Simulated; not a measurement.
**MgS (F-43m): relaxation for a chemical potential**

Wanted: MgS (F-43m) at rest, in the settings of the defect cells.

Calculated with an electronic-structure code; plane-wave PAW DFT, PBEsol; relaxation of a reference phase for chemical potentials; PAW set soft_1.

The structure was built from a prototype and need not be the compound's stable phase.

**1. Starting point**

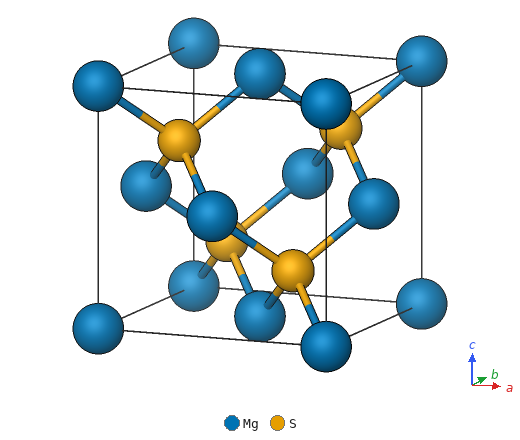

The cell as given, slightly off an axis (magnesium blue, sulfur orange). This picture shows the conventional cell, with its axes. Bonds to atoms that aren't drawn are left out. Some periodic images of atoms are drawn too.

**2. Reference phase**

Lattice and positions are set free, within the symmetry that the program keeps.

File pbesol/input.yaml:

```yaml
crystal:
  lattice:
    - [0.0, 2.81, 2.81]
    - [2.81, 0.0, 2.81]
    - [2.81, 2.81, 0.0]
  atoms:
    - { symbol: Mg, position: [0.0, 0.0, 0.0] }
    - { symbol: S, position: [0.25, 0.25, 0.25] }
basis:
  ecutwfc: 420
  xc_grid: 2
hamiltonian:
  xc: pbesol
  pseudopotentials: { kind: paw, paw: { folder: soft_1 }, xc_functional: pbe }
kpoints:
  mp_grid: { grid: [8, 8, 8] }
scf:
  occupations: { method: fermi_dirac, width: 0.01 }
  max_iter: 150
output:
  forces: true
  stress: true
relax:
  f_tol: 0.01
  max_steps: 60
  cell: {}
checkpoint:
  write: "../pbesol.run"
  compress: false
  write_wavefunctions: false
  write_every: 100000
```

Run with:

```sh
dft run input.yaml --threads 4 --pin off --max-ram 15073MiB --backend cpu --events-out ev --progress --plain --runs-dir out
```

Numbers of over 12 decimals in the logs are rounded to 6 here.

The log of the run:

```text
[... repeated set-up lines and file paths are left out, and long positions are rounded to six places ...]
Engine: dft, aarch64-unknown-linux-gnu
Pseudopotentials: kind: paw
Pseudopotential: Mg, paw, valence charge 10, recommended cutoff 420 eV (normal), soft_1/Mg.paw
Pseudopotential: S, paw, valence charge 6, recommended cutoff 420 eV (normal), soft_1/S.paw
Functional definition: PBEsol
  exchange = pbesol_x
  correlation = pbesol_c
Crystal: 2 atoms, lattice volume = 44.376 Å³
Basis set: ecut = 420 eV, 893 PW (Γ), exchange–correlation on 54×54×54 points (8 copies of the dense FFT grid, shifted against one another)
Bands: 12, of which v1, the nominal top of the filled ones, is band 8 counted from 1 (7 counted from 0)
Symmetry: 24 space group operations
Space group: F-43m (ITA 216), of the structure as read, at distance tolerance 3.5e-5 Å
k-points: 29 of 512 (time reversal used)
Non-local potential: Mg, projectors of the file, l = 0: 3, l = 1: 2, l = 2: 1
Non-local potential: S, projectors of the file, l = 0: 2, l = 1: 2, l = 2: 1
PAW form: soft (Blöchl's): semilocal exchange-correlation on the pseudo side does not see the compensation charge
PAW frozen core: Mg, regenerated for the run's functional, and the local potential with it (the file was generated under x = pbe(κ = 0.804, μ = 0.219515), c = pbe(β = 0.066725))
PAW frozen core: S, regenerated for the run's functional, and the local potential with it (the file was generated under x = pbe(κ = 0.804, μ = 0.219515), c = pbe(β = 0.066725))
PAW one-centre angular grid: Mg, 110 points (default); XC on 64 Gauss nodes
PAW one-centre angular grid: S, 110 points (default); XC on 64 Gauss nodes
Initial density: superposition of atomic densities (chi_scale 0.1, normalization cell, long waves kept (reshape's long-wave potential 0.00 eV rms))
Initial wavefunctions: pseudopotential atomic-orbital guess
Functional: x = pbesol(κ = 0.804, μ = 0.123457), c = pbesol(β = 0.046)
SCF iter   1: F=—  HF=-2799.869407 eV  |F-HF|=—  |Δ(HF+E_count)|=         —  Δρ=3.55e-2  dr2=5.35e-1  ethr=3.10e-3  ⟨swp⟩=6.1  Hψ=2462  notcnv=0
preconditioner: auto → none  [insulator: Δε(μ)=3.578 eV  Ē_g=11.304 eV  σ=0.010 eV  W_gap=1.00  n_scr=14 (ndim 8)  ℏωp=15.8 eV  f_vac=0.000  D(μ)=0.00/eV (n_scr^D=0)  ε∞_Penn≈2.9]
SCF iter   2: F=—  HF=-2799.751676 eV  |F-HF|=—  |Δ(HF+E_count)|=   1.18e-1  Δρ=1.45e-2  dr2=6.60e-2  ethr=3.10e-3  ⟨swp⟩=3.0  Hψ=899  notcnv=0
SCF iter   3: F=—  HF=-2799.758639 eV  |F-HF|=—  |Δ(HF+E_count)|=   6.96e-3  Δρ=3.48e-3  dr2=6.87e-3  ethr=4.12e-4  ⟨swp⟩=3.1  Hψ=669  notcnv=0
SCF iter   4: F=—  HF=-2799.759627 eV  |F-HF|=—  |Δ(HF+E_count)|=   9.88e-4  Δρ=7.73e-4  dr2=1.74e-4  ethr=4.30e-5  ⟨swp⟩=2.0  Hψ=545  notcnv=0
SCF iter   5: F=—  HF=-2799.759797 eV  |F-HF|=—  |Δ(HF+E_count)|=   1.70e-4  Δρ=1.22e-4  dr2=4.55e-6  ethr=1.09e-6  ⟨swp⟩=2.3  Hψ=603  notcnv=0
SCF iter   6: F=—  HF=-2799.759800 eV  |F-HF|=—  |Δ(HF+E_count)|=   3.61e-6  Δρ=1.05e-5  dr2=3.77e-8  ethr=6.25e-10  ⟨swp⟩=4.4  Hψ=1497  notcnv=0
SCF iter   7: F=-2799.759800 eV  HF=-2799.759800 eV  |F-HF|=8.63e-10  |Δ(HF+E_count)|=   1.21e-8  Δρ=1.66e-6  dr2=1.37e-9  ethr=2.36e-10  ⟨swp⟩=2.8  Hψ=1200  notcnv=0
SCF 1 converged in 7 iterations: F = -2799.759800 eV  dr2 = 1.37e-9
  greatest PAW one-centre occupation: 1.000 electrons in one spin orbital (limit 2), on the Mg atom at site 0 (counted from 0), in its partial waves of l = 0
relax step   1: F+E_penalty+E_count = -2799.75980048 eV  Δ(F+E_penalty+E_count) = +0.000e0 eV  max|allowed force component| = 1.180e-16 eV/Å  Δτ_max = 0.0000 Å  P = +1.003 GPa  Ω = 44.376 Å³  (7 SCF iters, dr2 threshold 1.00e-7 eV, accepted)
[... the SCF cycles and remarks between the steps are left out from here to the last step ...]
relax step   2: F+E_penalty+E_count = -2799.76181799 eV  Δ(F+E_penalty+E_count) = -2.018e-3 eV  max|allowed force component| = 5.089e-17 eV/Å  Δτ_max = 0.0000 Å  P = +0.333 GPa  Ω = 44.871 Å³  energy of the carried Pulay correction = -3.741e-5 eV  (4 SCF iters, dr2 threshold 2.00e-7 eV, accepted)
relax step   3: F+E_penalty+E_count = -2799.76206459 eV  Δ(F+E_penalty+E_count) = -2.466e-4 eV  max|allowed force component| = 2.660e-17 eV/Å  Δτ_max = 0.0000 Å  P = +0.008 GPa  Ω = 45.121 Å³  energy of the carried Pulay correction = -5.614e-5 eV  (4 SCF iters, dr2 threshold 2.00e-7 eV, accepted)
Initial wavefunctions: pseudopotential atomic-orbital guess (no wavefunctions were taken with the density)
iter 1 solved again at ethr=2.88e-7 eV; its pass at ethr=3.10e-3 eV (dr2=4.61e-5 eV) is discarded
SCF iter   1: F=—  HF=-2799.761611 eV  |F-HF|=—  |Δ(HF+E_count)|=         —  Δρ=3.18e-4  dr2=1.11e-6  ethr=2.88e-7  ⟨swp⟩=3.7  Hψ=3427  notcnv=0
SCF iter   2: F=—  HF=-2799.762001 eV  |F-HF|=—  |Δ(HF+E_count)|=   3.90e-4  Δρ=1.59e-4  dr2=3.09e-7  ethr=6.93e-9  ⟨swp⟩=2.0  Hψ=512  notcnv=0
SCF iter   3: F=—  HF=-2799.762110 eV  |F-HF|=—  |Δ(HF+E_count)|=   1.09e-4  Δρ=5.29e-5  dr2=3.96e-8  ethr=1.93e-9  ⟨swp⟩=2.0  Hψ=457  notcnv=0
SCF iter   4: F=—  HF=-2799.762122 eV  |F-HF|=—  |Δ(HF+E_count)|=   1.25e-5  Δρ=2.06e-6  dr2=3.44e-10  ethr=2.48e-10  ⟨swp⟩=2.2  Hψ=435  notcnv=0
SCF iter   5: F=-2799.762122 eV  HF=-2799.762122 eV  |F-HF|=1.91e-11  |Δ(HF+E_count)|=   1.57e-8  Δρ=1.82e-7  dr2=1.37e-11  ethr=1.00e-12  ⟨swp⟩=5.3  Hψ=1814  notcnv=0
SCF 4 converged in 5 iterations: F = -2799.762122 eV  dr2 = 1.37e-11
relax step   4: F+E_penalty+E_count = -2799.76212250 eV  Δ(F+E_penalty+E_count) = -5.791e-5 eV  max|allowed force component| = 3.238e-17 eV/Å  Δτ_max = 0.0000 Å  P = +0.009 GPa  Ω = 45.121 Å³  stress off target by 9.11e-3 GPa  SCF on the basis re-selected at this cell (its energy is not comparable with the rows above)  (5 SCF iters)
basis re-selected at this cell: Δ(F+E_penalty+E_count) = -5.791e-5 eV, ΔP = +0.001 GPa vs the last step (what re-selecting the basis moved, of the pressure what is left beyond the Pulay correction that the steps carried, after the strain that the cell walked [...]
SCF converged after 5 iterations
Free energy (F): -2799.762122 eV
Harris-Foulkes:  -2799.762122 eV  (|F-HF|=1.91e-11)
Internal energy: -2799.762122 eV  (E = F + TS)
E sigma→0 (E₀):  -2799.762122 eV
Fermi energy:    4.757443 eV
--- Per-component energies (eV) ---
  E_band       = -368.736943
  E_kinetic    = 177.012247
  E_local      = -1979.236953  (includes V_loc(G=0)·N_el)
  E_nonlocal   = 229.938658
  E_hartree    = 686.625586
  E_xc         = -115.101960
  E_vxc        = -117.694131  (∫ρ·V_xc dr)
  E_paw        = -882.115793  (= ΣΔE_a)
  E_vpaw       = -52.007857  (= ΣTr[D̂ρ^β])
  E_aug_tail   = -0.000149  (compensation charges beyond the density's cutoff)
  E_ewald      = -917.004569
  E_core_change = 0.120812  (= ΣΔE_core)
  E_smearing   = -0.000000  (= −TS)
  E_closure    = -0.000000  (closes the sum)
  Σ components = -2799.762122   (vs F -2799.762122, Δ=0.00e0)
--- Forces (eV/Å), atoms counted from 1 ---
  atom   1  Mg    -0.00000000    -0.00000000    -0.00000000
  atom   2  S      0.00000000     0.00000000     0.00000000
  max |Σ_I F_I| component: 4.63e-17 eV/Å
--- Stress (GPa, compression-positive) ---
        0.009106      -0.000000      -0.000000
       -0.000000       0.009106       0.000000
       -0.000000       0.000000       0.009106
  P = ⅓ Tr σ = 0.0091 GPa (0.091 kbar)
--- Relaxed structure (3 steps of the walk, 3 accepted, 1 SCFs on fresh bases) ---
  F+E_penalty+E_count = -2799.76212250 eV   max|allowed force component| = 3.238e-17 eV/Å   (the final SCF, on the basis selected at the relaxed cell)
  cell:  # Å, volume = 45.1210 Å³
    - [0, 2.825636, 2.825636]
    - [2.825636, 0, 2.825636]
    - [2.825636, 2.825636, 0]
  atoms:
    - { symbol: Mg, position: [0, 0, 0] }
    - { symbol: S, position: [0.25, 0.25, 0.25] }
```

Wall time 1.4 s (4 threads of Arm Neoverse V2, shared host); peak memory 0.29 GiB.

Step by step:

| step | energy less that of the first step (eV) | largest force component (eV/Å) | pressure (GPa) | volume (Å³) |
| --- | --- | --- | --- | --- |
| 1 | 0.0000 | 0.0000 | 1.00 | 44.38 |
| 2 | -0.0020 | 0.0000 | 0.33 | 44.87 |
| 3 | -0.0023 | 0.0000 | 0.01 | 45.12 |
| 4* | -0.0023 | 0.0000 | 0.01 | 45.12 |

Relaxation steps marked * repeat the geometry before them on a plane-wave basis chosen anew for their cell, so energy and pressure can jump there.

The run keeps the 24 symmetry operations that it works with, so distortions that break them were not tested.

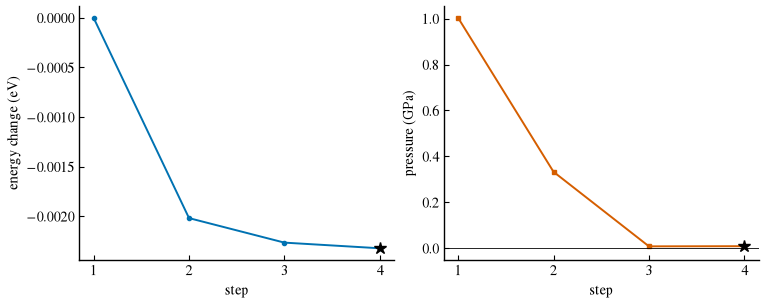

Energy and pressure along the relaxation. Stars mark steps on a basis chosen anew.

| conventional cell, symmetrised | before | after | change |
| --- | --- | --- | --- |
| a (Å) | 5.620 | 5.651 | +0.6 % |
| b (Å) | 5.620 | 5.651 | +0.6 % |
| c (Å) | 5.620 | 5.651 | +0.6 % |
| volume (Å³/atom) | 22.19 | 22.56 | +1.7 % |

Final coordinates:

```xyz
2
Lattice="0.0000 2.8256 2.8256 2.8256 0.0000 2.8256 2.8256 2.8256 0.0000" Properties=species:S:1:pos:R:3 pbc="T T T"
Mg    0.0000    0.0000    0.0000
S     1.4128    1.4128    1.4128
```

Numbers from this step:

| Item | Value |
| --- | --- |
| energy per atom on the program's zero | -1399.8811 eV |

The relaxation ends with a pressure of 0.01 GPa.

**3. Summary of results**

```
formation energy from Mg (hcp) and S (Pnnm) : -1.414 eV/atom
volume per atom, start and end              : 22.19 and 22.56 Å³
cell vectors at the end, lengths            : 3.996, 3.996, 3.996 Å
```

In words: The cell grew by 1.7 % in volume. The energy per atom is on the program's own zero and has a meaning only in differences between runs alike.

[Logs are printed without paths, hosts, clocks, repeated set-up lines and the standing remarks that a program may print on its own settings, such as how far it seeks lower states.]

[Elemental Th, Pa, Ac and Ra were run at their measured lattice, without relaxation.]

[Hosts, paths, dates, database ids (printed as entryN), source tags and the programs' standing remarks are cut or masked in the printed files.]
